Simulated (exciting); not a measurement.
# X-ray absorption near the I L₃ edge of CuI: the core exciton

CuI, orthorhombic, space group Cmcm (No. 63); a = 7.466 Å, b = 7.422 Å and c = 4.307 Å. The absorbing I atom has three Cu at 2.58 to 2.59 Å as nearest neighbours. The I L₃ edge comes from the Bethe–Salpeter equation on LDA bands in exciting, an all-electron program, with 40 empty bands on 3 × 3 × 3 k-points and a Lorentzian half width of 1.54 eV. The curves differ in how much of the interaction between the excited electron and the core hole they keep.

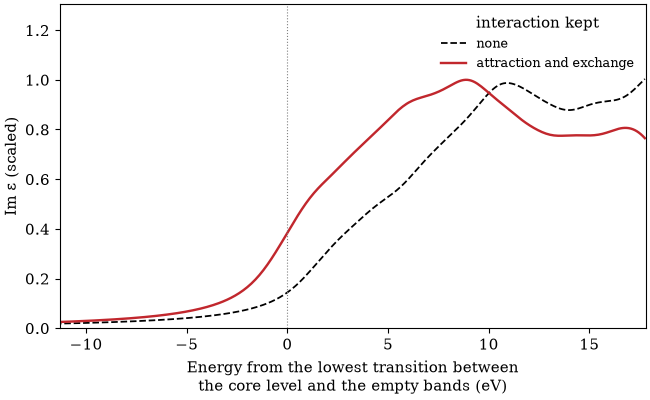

In the range drawn the curve without any interaction is highest at the end of the range, the one with the full interaction at 8.9 eV. Of the absorption drawn, the part below 3 eV rises from 10 to 18 %: the attraction between the electron and the hole moves weight down. The first bright line lies 0.4 eV below the plot's zero: there the electron is bound to the core hole, though the broadening merges the line with its neighbours. On 27 k-points such energies aren't converged. Fine structure above the first lines is partly a ripple of the mesh. CuI normally takes another structure (F4̄3m).

Values given without a source come from calculations.

Wall times in the study that this comes from, which may hold more runs than are used here (exciting, LDA, LAPW, CuI, 4 atoms), on shared hosts:

| run | k-mesh | empty bands | hardware | runs | wall time |
| --- | --- | --- | --- | --- | --- |
| SCF | 3×3×4 | – | 4 MPI ranks of Intel Xeon at 2.50GHz (Skylake/Cascade Lake) | 2 | 1.9 to 2.3 min each |
| core-level BSE | 3×3×3 | 40 | 4 MPI ranks of Intel Xeon at 2.50GHz (Skylake/Cascade Lake) | 1 | 34 min |
| independent-particle core spectrum, from stored matrix elements | 3×3×3 | 40 | 4 threads of Intel Xeon at 2.50GHz (Skylake/Cascade Lake) | 1 | 3 s |

Each time is that of one step. Some steps read the files of earlier runs, which need not all be listed here.
